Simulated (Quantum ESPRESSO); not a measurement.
# How Be2C absorbs and reflects light

Aim: the dielectric function of Be2C, and the optical constants that follow from it. The cell comes from an older database entry, whose edges can differ from later determinations, mostly by under a per cent.

Main program and level: Quantum ESPRESSO 7.5; DFT, PBE, plane waves with norm-conserving potentials (PseudoDojo), scalar-relativistic, independent-particle optical response without local fields and without the non-local commutator.

The database entry behind the starting cell differs from later determinations by our own check (0.1 to 0.3 % short, probably kX units), so it need not match the best structure at ambient conditions.

## Step 1: The structure

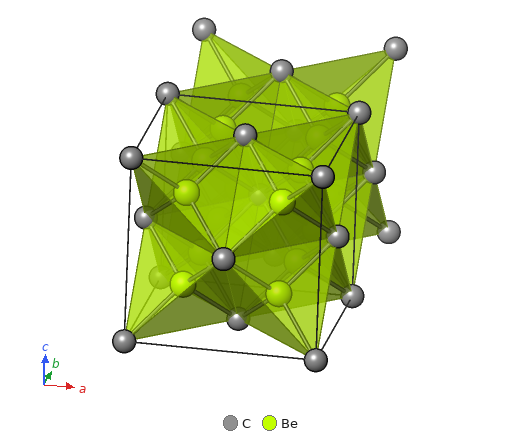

Start, viewed slightly off an axis; carbon grey, beryllium green. 1×2×1 cells are drawn. This picture shows the conventional cell, with its axes. Some periodic images of atoms are drawn too.

## Step 2: Ground state

The self-consistent density comes first; it also tells whether there is a gap, which decides the occupations and the need for a Drude term.

This step: DFT, PBE, plane waves with norm-conserving potentials (PseudoDojo), scalar-relativistic, ground state (Quantum ESPRESSO 7.5).

Contents of scf.in:

```
&control
  calculation = 'scf'
  prefix = 'x'
  outdir = './tmp'
  pseudo_dir = './'
  verbosity = 'high'
/
&system
  ibrav = 0
  nat = 3
  ntyp = 2
  ecutwfc = 90
  occupations = 'smearing'
  smearing = 'fd'
  degauss = 0.003675
  nbnd = 10
/
&electrons
  conv_thr = 1e-09
  electron_maxstep = 100
/
ATOMIC_SPECIES
  C 1.0 C.upf
  Be 1.0 Be.upf
CELL_PARAMETERS angstrom
  0.000000000000 2.165000000000 2.165000000000
  2.165000000000 0.000000000000 2.165000000000
  2.165000000000 2.165000000000 0.000000000000
ATOMIC_POSITIONS crystal
  C 0.000000000000 0.000000000000 0.000000000000
  Be 0.750000000000 0.750000000000 0.750000000000
  Be 0.250000000000 0.250000000000 0.250000000000
K_POINTS automatic
  9 9 9 0 0 0
```

The run is started by

```bash
$ mpirun -n 4 pw.x -nk 4 -in scf.in
```

Output:

```text
for quantum simulation of materials; please cite

     using ibrav=0 with symmetry is DISCOURAGED, use correct ibrav instead

     G-vector sticks info
     --------------------
     sticks:   dense  smooth     PW     G-vecs:    dense   smooth      PW
     Sum         835     835    253                15665    15665    2685

     Using Slab Decomposition

     bravais-lattice index     =            0
     lattice parameter (alat)  =       5.7859  a.u.
     unit-cell volume          =     136.9621 (a.u.)^3
     number of atoms/cell      =            3
     number of atomic types    =            2
     number of electrons       =        12.00
     number of Kohn-Sham states=           10
     kinetic-energy cutoff     =      90.0000  Ry
     charge density cutoff     =     360.0000  Ry
     scf convergence threshold =      1.0E-09
     mixing beta               =       0.7000
     number of iterations used =            8  plain     mixing
     Exchange-correlation= PBE
                           (   1   4   3   4   0   0   0)

     celldm(1)=   5.785911  celldm(2)=   0.000000  celldm(3)=   0.000000
     celldm(4)=   0.000000  celldm(5)=   0.000000  celldm(6)=   0.000000

     crystal axes: (cart. coord. in units of alat)
               a(1) = (   0.000000   0.707107   0.707107 )
               a(2) = (   0.707107   0.000000   0.707107 )
               a(3) = (   0.707107   0.707107   0.000000 )

     reciprocal axes: (cart. coord. in units 2 pi/alat)
               b(1) = ( -0.707107  0.707107  0.707107 )
               b(2) = (  0.707107 -0.707107  0.707107 )
               b(3) = (  0.707107  0.707107 -0.707107 )

     ./C.upf
     Pseudo is Norm-conserving + core correction, Zval =  4.0
     Generated using ONCVPSP code by D. R. Hamann
     Using radial grid of 1248 points,  4 beta functions with:
                l(1) =   0
                l(2) =   0
                l(3) =   1
                l(4) =   1

     ./Be.upf
     Pseudo is Norm-conserving, Zval =  4.0
     Generated using ONCVPSP code by D. R. Hamann
     Using radial grid of 1358 points,  4 beta functions with:
                l(1) =   0
                l(2) =   0
                l(3) =   1
                l(4) =   1

     atomic species   valence    mass     pseudopotential
     C                 4.00     1.00000     C ( 1.00)
     Be                4.00     1.00000     Be( 1.00)

     48 Sym. Ops., with inversion, found

                                    s                        frac. trans.

     [... symmetry matrices left out ...]
   Cartesian axes

     site n.     atom                  positions (alat units)
         1        C      tau(   1) = (   0.0000000   0.0000000   0.0000000  )
         2        Be     tau(   2) = (   1.0606602   1.0606602   1.0606602  )
         3        Be     tau(   3) = (   0.3535534   0.3535534   0.3535534  )

   Crystallographic axes

     site n.     atom                  positions (cryst. coord.)
         1        C      tau(   1) = (  0.0000000  0.0000000  0.0000000  )
         2        Be     tau(   2) = (  0.7500000  0.7500000  0.7500000  )
         3        Be     tau(   3) = (  0.2500000  0.2500000  0.2500000  )

     number of k points=    35  Fermi-Dirac smearing, width (Ry)=  0.0037
                       cart. coord. in units 2pi/alat
        k(    1) = (   0.0000000   0.0000000   0.0000000), wk =   0.0027435
        k(    2) = (   0.0785674   0.0785674  -0.0785674), wk =   0.0219479
        k(    3) = (   0.1571348   0.1571348  -0.1571348), wk =   0.0219479
        k(    4) = (   0.2357023   0.2357023  -0.2357023), wk =   0.0219479
        k(    5) = (   0.3142697   0.3142697  -0.3142697), wk =   0.0219479
        k(    6) = (   0.1571348   0.0000000  -0.0000000), wk =   0.0164609
        k(    7) = (   0.2357023   0.0785674  -0.0785674), wk =   0.0658436
        k(    8) = (   0.3142697   0.1571348  -0.1571348), wk =   0.0658436
        k(    9) = (   0.3928371   0.2357023  -0.2357023), wk =   0.0658436
        k(   10) = (  -0.2357023  -0.3928371   0.3928371), wk =   0.0658436
        k(   11) = (  -0.1571348  -0.3142697   0.3142697), wk =   0.0658436
        k(   12) = (  -0.0785674  -0.2357023   0.2357023), wk =   0.0658436
        k(   13) = (  -0.0000000  -0.1571348   0.1571348), wk =   0.0329218
        k(   14) = (   0.3142697   0.0000000  -0.0000000), wk =   0.0164609
        k(   15) = (   0.3928371   0.0785674  -0.0785674), wk =   0.0658436
        k(   16) = (   0.4714045   0.1571348  -0.1571348), wk =   0.0658436
[...]
cryst. coord.
[...]
k(   28) = (   0.1111111   0.2222222  -0.4444444), wk =   0.1316872
        k(   29) = (   0.1111111   0.3333333   0.4444444), wk =   0.0658436
        k(   30) = (   0.1111111   0.3333333  -0.4444444), wk =   0.1316872
        k(   31) = (   0.1111111   0.3333333  -0.3333333), wk =   0.1316872
        k(   32) = (   0.1111111   0.3333333  -0.2222222), wk =   0.0658436
        k(   33) = (   0.1111111   0.4444444  -0.4444444), wk =   0.0658436
        k(   34) = (   0.1111111   0.4444444  -0.3333333), wk =   0.0658436
        k(   35) = (   0.2222222   0.4444444  -0.3333333), wk =   0.0658436

     Dense  grid:    15665 G-vectors     FFT dimensions: (  36,  36,  36)

     Initial potential from superposition of free atoms

     starting charge      11.9996, renormalised to      12.0000
     Starting wfcs are    8 randomized atomic wfcs +    2 random wfcs

     Self-consistent Calculation

     iteration #  1     ecut=    90.00 Ry     beta= 0.70
     Davidson diagonalization with overlap

            52 MiB given to the printing process from OS
            15 MiB allocation reported by mallinfo(arena+hblkhd)
------------------
     ethr =  1.00E-02,  avg # of iterations =  5.5

     total energy              =     -67.82614083 Ry
     estimated scf accuracy    <       0.25786583 Ry

     iteration #  2     ecut=    90.00 Ry     beta= 0.70
     Davidson diagonalization with overlap

            59 MiB given to the printing process from OS
            20 MiB allocation reported by mallinfo(arena+hblkhd)
------------------
     ethr =  2.15E-03,  avg # of iterations =  2.2

     total energy              =     -67.90297659 Ry
     estimated scf accuracy    <       0.09884031 Ry

     iteration #  3     ecut=    90.00 Ry     beta= 0.70
     Davidson diagonalization with overlap

            59 MiB given to the printing process from OS
            21 MiB allocation reported by mallinfo(arena+hblkhd)
------------------
     ethr =  8.24E-04,  avg # of iterations =  2.0

     total energy              =     -67.91840222 Ry
     estimated scf accuracy    <       0.00126724 Ry

     iteration #  4     ecut=    90.00 Ry     beta= 0.70
     Davidson diagonalization with overlap

            60 MiB given to the printing process from OS
            21 MiB allocation reported by mallinfo(arena+hblkhd)
------------------
     ethr =  1.06E-05,  avg # of iterations =  4.2

     total energy              =     -67.91898689 Ry
     estimated scf accuracy    <       0.00071677 Ry

     iteration #  5     ecut=    90.00 Ry     beta= 0.70
     Davidson diagonalization with overlap

            61 MiB given to the printing process from OS
            22 MiB allocation reported by mallinfo(arena+hblkhd)
------------------
     ethr =  5.97E-06,  avg # of iterations =  2.3

     total energy              =     -67.91904622 Ry
     estimated scf accuracy    <       0.00003691 Ry

     iteration #  6     ecut=    90.00 Ry     beta= 0.70
     Davidson diagonalization with overlap

            61 MiB given to the printing process from OS
            22 MiB allocation reported by mallinfo(arena+hblkhd)
------------------
     ethr =  3.08E-07,  avg # of iterations =  2.5

     total energy              =     -67.91906223 Ry
     estimated scf accuracy    <       0.00000684 Ry

     iteration #  7     ecut=    90.00 Ry     beta= 0.70
     Davidson diagonalization with overlap

            62 MiB given to the printing process from OS
            23 MiB allocation reported by mallinfo(arena+hblkhd)
------------------
     ethr =  5.70E-08,  avg # of iterations =  1.6

     total energy              =     -67.91906281 Ry
     estimated scf accuracy    <       0.00000036 Ry

     iteration #  8     ecut=    90.00 Ry     beta= 0.70
     Davidson diagonalization with overlap

            62 MiB given to the printing process from OS
            23 MiB allocation reported by mallinfo(arena+hblkhd)
------------------
     ethr =  2.98E-09,  avg # of iterations =  2.3

     total energy              =     -67.91906295 Ry
     estimated scf accuracy    <       0.00000002 Ry

     iteration #  9     ecut=    90.00 Ry     beta= 0.70
     Davidson diagonalization with overlap

            62 MiB given to the printing process from OS
            23 MiB allocation reported by mallinfo(arena+hblkhd)
------------------
     ethr =  1.39E-10,  avg # of iterations =  2.0

     End of self-consistent calculation

          k = 0.0000 0.0000 0.0000 (  1989 PWs)   bands (ev):

   -89.5108 -89.4746  -4.9223  10.1014  10.1014  10.1014  14.2744  14.2744
    14.2744  16.8529

     occupation numbers
     1.0000   1.0000   1.0000   1.0000   1.0000   1.0000   0.0000   0.0000
     0.0000   0.0000

          k = 0.0786 0.0786-0.0786 (  1983 PWs)   bands (ev):

   -89.5097 -89.4757  -4.7259   8.5414   9.7392   9.7392  14.8027  14.8027
    15.2170  17.3254

     occupation numbers
     1.0000   1.0000   1.0000   1.0000   1.0000   1.0000   0.0000   0.0000
     0.0000   0.0000

          k = 0.1571 0.1571-0.1571 (  1973 PWs)   bands (ev):

   -89.5064 -89.4787  -4.1469   5.9279   9.0892   9.0892  15.5566  15.5566
    16.1363  18.4586

     occupation numbers
     1.0000   1.0000   1.0000   1.0000   1.0000   1.0000   0.0000   0.0000
     0.0000   0.0000

          k = 0.2357 0.2357-0.2357 (  1994 PWs)   bands (ev):

   -89.5015 -89.4834  -3.2379   3.4731   8.5741   8.5741  15.5196  15.5196
    16.7350  19.3774

     occupation numbers
     1.0000   1.0000   1.0000   1.0000   1.0000   1.0000   0.0000   0.0000
     0.0000   0.0000

          k = 0.3143 0.3143-0.3143 (  1967 PWs)   bands (ev):

   -89.4955 -89.4892  -2.2645   1.6909   8.3090   8.3090  15.2015  15.2015
    17.0942  19.8566

     occupation numbers
     1.0000   1.0000   1.0000   1.0000   1.0000   1.0000   0.0000   0.0000
     0.0000   0.0000

     [... further k points left out ...]

     the Fermi energy is    10.7439 ev

!    total energy              =     -67.91906295 Ry
     estimated scf accuracy    <          2.8E-10 Ry
     smearing contrib. (-TS)   =      -0.00000000 Ry
     internal energy E=F+TS    =     -67.91906295 Ry

     The total energy is F=E-TS. E is the sum of the following terms:
     one-electron contribution =     -25.89993277 Ry
     hartree contribution      =       9.63707079 Ry
     xc contribution           =     -14.22653945 Ry
     ewald contribution        =     -37.42966153 Ry

     convergence has been achieved in   9 iterations

     XML data file, charge density, pseudopotentials, collected wavefunctions

                                        0.00s GPU  (     296 calls)

=------------------------------------------------------------------------------=
   JOB DONE.
=------------------------------------------------------------------------------=
```

Wall time 6 s (4 MPI ranks of Intel Xeon Platinum 8175M at 2.50GHz (Skylake/Cascade Lake), shared host); peak memory 0.06 GiB.

Numbers from this step:

```
total energy           : -67.92 Ry
gap on the k-mesh      : 1.319 eV
direct gap on the mesh : 4.173 eV
```

There is a gap, 1.32 eV on this mesh (points off the mesh can give less), so no carriers' term is needed.

(Part 1 of 3 ends here.)

[Machine, clock, banner and «Message from routine» lines are left out of the logs.]

[Logs are printed without paths, hosts, clocks, repeated set-up lines and the standing remarks that a program may print on its own settings, such as how far it seeks lower states.]

[Hosts, paths, dates, database ids (printed as entryN), source tags and the programs' standing remarks are cut or masked in the printed files.]
